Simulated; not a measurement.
# Iridium: reflectivity from infrared to ultraviolet

Iridium (Ir), space group Fm3̄m (No. 225); a = 3.831 Å. The response was computed with PBEsol and spin–orbit coupling, for independent particles, on a mesh of 20 × 20 × 20 k-points with the bands interpolated in between. The carriers enter as a Drude term with a damping of 0.05 eV, which is set by hand.

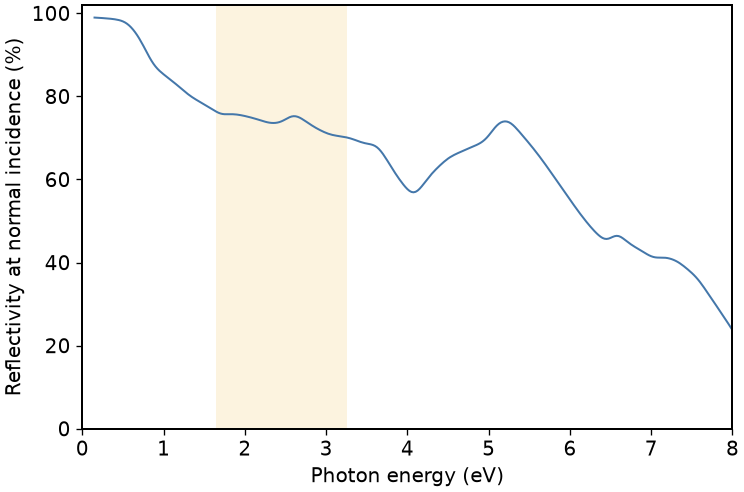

At 0.5 eV the metal reflects 98 % of the light. Within the visible range (shaded) the value runs between 70 and 76 %. Reflectivity falls under one half at 6.2 eV. The carriers alone would have a plasma energy of 10.0 eV; transitions between bands shape the curve as well.

Local fields are left out.

The run (SCF, optical response and bands, PBEsol, spin-orbit, Ir, 1 atom, k-mesh 13×13×13, cutoff 420 eV, dense mesh 20×20×20) took 21 s on 4 threads of Intel Xeon Platinum 8488C (Sapphire Rapids), shared host.
